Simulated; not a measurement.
# CH₈SSi₂: single points with varied inputs, part 2 of 2

Gaussian basis; the settings change from run to run.

### Step 9. wB97M-V/aug-pcseg-2

Set apart from the defaults: charge +1, multiplicity 2.

File in.yaml:

```yaml
crystal:
  periodic: [false, false, false]
  atoms:
    - {symbol: Si, position_ang: [-1.651739, 0.823204, 0.352503]}
    - {symbol: C, position_ang: [-0.648143, -0.740036, 0.649132]}
    - {symbol: S, position_ang: [1.057870, -0.327624, 1.164894]}
    - {symbol: Si, position_ang: [2.017579, -0.217376, -0.729461]}
    - {symbol: H, position_ang: [-1.020080, 1.630857, -0.720717]}
    - {symbol: H, position_ang: [-1.699316, 1.613786, 1.607645]}
    - {symbol: H, position_ang: [-3.040154, 0.471666, -0.058317]}
    - {symbol: H, position_ang: [-0.633297, -1.397848, -0.223256]}
    - {symbol: H, position_ang: [-1.079782, -1.316727, 1.470504]}
    - {symbol: H, position_ang: [3.447663, 0.042953, -0.436430]}
    - {symbol: H, position_ang: [1.859143, -1.504538, -1.458815]}
    - {symbol: H, position_ang: [1.467156, 0.866582, -1.583880]}
basis:
  gaussian: {orbitals: aug-pcseg-2}
total_charge: 1
magnetization: {spin_polarized: true, initial_magnetization: 1}
hamiltonian: {xc: {name: wB97M-V}}
output: {forces: true}
```

The run is started by

```console
$ dft run in.yaml --threads 4 --pin off --events-out ev --progress --plain --max-ram 10444MiB
```

Log:

```text
Functional definition: wB97M-V
  name "wB97M-V"
  cite "Mardirossian & Head-Gordon, J. Chem. Phys. 144, 214110 (2016) doi:10.1063/1.4952647"
  cite "Becke, J. Chem. Phys. 107, 8554 (1997) doi:10.1063/1.475007"
  cite "Vydrov & Van Voorhis, J. Chem. Phys. 133, 244103 (2010) doi:10.1063/1.3521275"
  # Of w^i u^j: cxij and so on, Table III.
  parameter omega = 0.3/bohr
  parameter cx = 0.15
  parameter cx01 = 1.007
  parameter cx10 = 0.259
  parameter css00 = 0.443
  parameter css04 = -1.437
  parameter css10 = -4.535
  parameter css20 = -3.390
  parameter css43 = 4.278
  parameter cos00 = 1.000
  parameter cos10 = 1.358
  parameter cos20 = 2.924
  parameter cos21 = -8.812
  parameter cos60 = -1.390
  parameter cos61 = 9.142
  parameter b = 6.0
  parameter c = 0.01
  gx(w, u) = 1 - cx + cx01*u + cx10*w
  gss(w, u) = css00 + css04*u^4 + css10*w + css20*w^2 + css43*w^4*u^3
  gos(w, u) = cos00 + cos10*w + (cos20 + cos21*u)*w^2 + (cos60 + cos61*u)*w^6
  exchange = spin_sum(e_x_unif_sr(omega)*gx(b97_w, b97_u_x)) + cx*exact_x_sr(omega) + exact_x_lr(omega)
  correlation = spin_sum(e_c_pw_mod_same_spin*gss(b97_w, b97_u_same))
      + integral(e_c_pw_mod_opposite_spin*gos(b97_w_opposite, b97_u_opposite)) + vv10(b, c)
1704 factors; their error is unknown
725 factors; integrals over basis functions are off by at most 3.2e-5 eV
mean field evaluation 1: about -27742.9748 eV, gradient 3.2e1 eV
mean field evaluation 2: about -27743.3955 eV, gradient 3.0e1 eV
mean field evaluation 4: about -27747.9874 eV, gradient 1.1e0 eV
mean field evaluation 8: about -27748.0229 eV, gradient 8.9e-2 eV
mean field evaluation 16: about -27748.0819 eV, gradient 3.6e-3 eV
mean field -27748.08194726 eV, -1019.7232032363 hartree, gradient 5.3e-5 eV, S^2 0.753312; 0 other end points of the search recorded, 0 dependent functions left out
the calculation of the forces begins
reference -27748.08202571 eV, -1019.7232061194 hartree; 29, 28 occupied and 351, 352 virtual orbitals, 1704 factors
Total energy: -27748.08202571 eV, -1019.7232061194 hartree
Atom 0 at    -1.651739     0.823204     0.352503 Å, force    -1.185382     1.663344    -0.218132 eV/Å
Atom 1 at    -0.648143    -0.740036     0.649132 Å, force     1.452972    -1.139518     0.515336 eV/Å
Atom 2 at     1.057870    -0.327624     1.164894 Å, force    -1.821958    -0.274647     0.542670 eV/Å
Atom 3 at     2.017579    -0.217376    -0.729461 Å, force     1.594537     0.098183    -2.153235 eV/Å
Atom 4 at    -1.020080     1.630857    -0.720717 Å, force     0.106821    -0.294087     0.176774 eV/Å
Atom 5 at    -1.699316     1.613786     1.607645 Å, force     0.182004    -0.270961    -0.146979 eV/Å
Atom 6 at    -3.040154     0.471666    -0.058317 Å, force     0.444101    -0.275720     0.121724 eV/Å
Atom 7 at    -0.633297    -1.397848    -0.223256 Å, force     0.087995     0.270127    -0.122927 eV/Å
Atom 8 at    -1.079782    -1.316727     1.470504 Å, force    -0.044680     0.260203     0.120353 eV/Å
Atom 9 at     3.447663     0.042953    -0.436430 Å, force    -0.370990    -0.053918     0.195718 eV/Å
Atom 10 at     1.859143    -1.504538    -1.458815 Å, force    -0.216192     0.098822     0.472471 eV/Å
Atom 11 at     1.467156     0.866582    -1.583880 Å, force    -0.229229    -0.081828     0.496227 eV/Å
Dipole moment:     0.118917    -0.295621    -0.013462 e Å
```

Wall time 41 s (4 threads of AMD EPYC 7B13, shared host); peak memory 2.8 GiB.

Largest force 2.681 eV/Å, ⟨S²⟩ 0.753.

### Step 10. wB97X-V/def2-mTZVPP

This run has charge -1, multiplicity 2, a point charge of 2.00 e beside it.

Changes to in.yaml since step 9:

```diff
@@ -16,6 +16,6 @@
 basis:
-  gaussian: {orbitals: aug-pcseg-2}
-total_charge: 1
+  gaussian: {orbitals: def2-mTZVPP, point_charges: [{charge: 2.00, position_ang: [6.839, -0.851, 0.640]}]}
+total_charge: -1
 magnetization: {spin_polarized: true, initial_magnetization: 1}
-hamiltonian: {xc: {name: wB97M-V}}
+hamiltonian: {xc: {name: wB97X-V}}
 output: {forces: true}
```

Same command.

Log, cut to the lines that bear on the results:

```text
Functional definition: wB97X-V
  name "wB97X-V"
  cite "Mardirossian & Head-Gordon, Phys. Chem. Chem. Phys. 16, 9904 (2014) doi:10.1039/C3CP54374A"
  cite "Becke, J. Chem. Phys. 107, 8554 (1997) doi:10.1063/1.475007"
  cite "Vydrov & Van Voorhis, J. Chem. Phys. 133, 244103 (2010) doi:10.1063/1.3521275"
[...]
      + integral(e_c_pw_opposite_spin*poly(b97_u_opposite, cos0, cos1)) + vv10(b, c)
1313 factors; integrals over basis functions are off by at most 1.4e-3 eV
405 factors; integrals over basis functions are off by at most 3.5e-6 eV
[...]
mean field -27758.38528325 eV, -1020.1018438501 hartree, gradient 3.4e-5 eV, S^2 0.752672; 4 other end points of the search recorded, 0 dependent functions left out
[...]
reference -27758.38528238 eV, -1020.1018438180 hartree; 30, 29 occupied and 110, 111 virtual orbitals, 1313 factors
Total energy: -27758.38528238 eV, -1020.1018438180 hartree
[...]
Atom 2 at     1.057870    -0.327624     1.164894 Å, force    -0.761393    -0.050977     2.579048 eV/Å
Atom 3 at     2.017579    -0.217376    -0.729461 Å, force     1.156698    -0.073576    -3.147910 eV/Å
Atom 4 at    -1.020080     1.630857    -0.720717 Å, force    -0.063551     0.018362     0.043590 eV/Å
Atom 5 at    -1.699316     1.613786     1.607645 Å, force    -0.034247     0.009272    -0.014095 eV/Å
Atom 6 at    -3.040154     0.471666    -0.058317 Å, force    -0.014781     0.010973     0.019664 eV/Å
Atom 7 at    -0.633297    -1.397848    -0.223256 Å, force     0.112795    -0.040389    -0.189228 eV/Å
Atom 8 at    -1.079782    -1.316727     1.470504 Å, force    -0.075590    -0.036572    -0.006566 eV/Å
Atom 9 at     3.447663     0.042953    -0.436430 Å, force     0.531308     0.011100     0.758998 eV/Å
Atom 10 at     1.859143    -1.504538    -1.458815 Å, force     0.122989    -0.082345     0.185754 eV/Å
Atom 11 at     1.467156     0.866582    -1.583880 Å, force     0.211779     0.039620     0.067187 eV/Å
Dipole moment:    -2.310308     0.108541     0.786352 e Å
```

It took 14 s on 4 threads of AMD EPYC 7B13, shared host; peak memory 0.69 GiB.

Largest force 3.355 eV/Å, ⟨S²⟩ 0.753.

### Step 11. The runs in one table

```tsv
level	charge	multiplicity	geometry	functions	energy (eV)	time
wB97X/def2-TZVP	0	1	relaxed	190	-27759.135	4 s
B97M-V/def2-TZVPD	0	3	relaxed	241	-27748.126	25 s
RPA/aug-cc-pVDZ	0	1	shaken, point charge	176	-27720.355	4.4 s
B2GP-PLYP/def2-mTZVPP	0	1	relaxed	140	-27743.123	1.9 s
BCCD(T)/6-31++G**	0	3	relaxed	136	-27707.966	2.2 min
rPW86-PBE/def2-TZVPD	0	1	scaled	241	-27780.492	2 s
r2SCAN/aug-cc-pVDZ	0	1	relaxed	176	-27752.925	6 s
wB97M-V/aug-pcseg-2	1	2	relaxed	380	-27748.082	41 s
wB97X-V/def2-mTZVPP	-1	2	relaxed, point charge	140	-27758.385	14 s
```

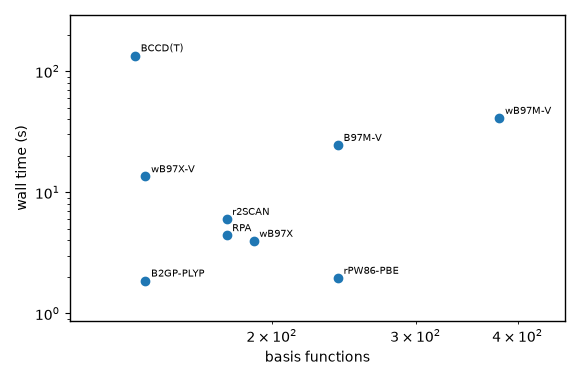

Wall time against the number of basis functions (shared host).

### Step 12. Outcome

What follows sums up all 2 parts.

```
                                         quantity                         value
                                             runs                             9
                                         quickest  B2GP-PLYP/def2-mTZVPP, 1.9 s
                                          slowest    BCCD(T)/6-31++G**, 2.2 min
spread of total energies, same state and geometry                       16.0 eV
                  dipole, same state and geometry                1.24 to 1.25 D
```

**Reading.** Run time spans a factor of 72, from B2GP-PLYP/def2-mTZVPP to BCCD(T)/6-31++G**. The jobs differ in tasks and options as well as level. Total energies at one charge and spin differ by 16 eV between levels, so only differences within one level mean anything. At the PBE0-D4/def2-TZVP geometry and in the same state, the sound runs without point charges leave forces up to 0.61 eV/Å (r2SCAN/aug-cc-pVDZ), against 4.1 eV/Å where the atoms were moved.
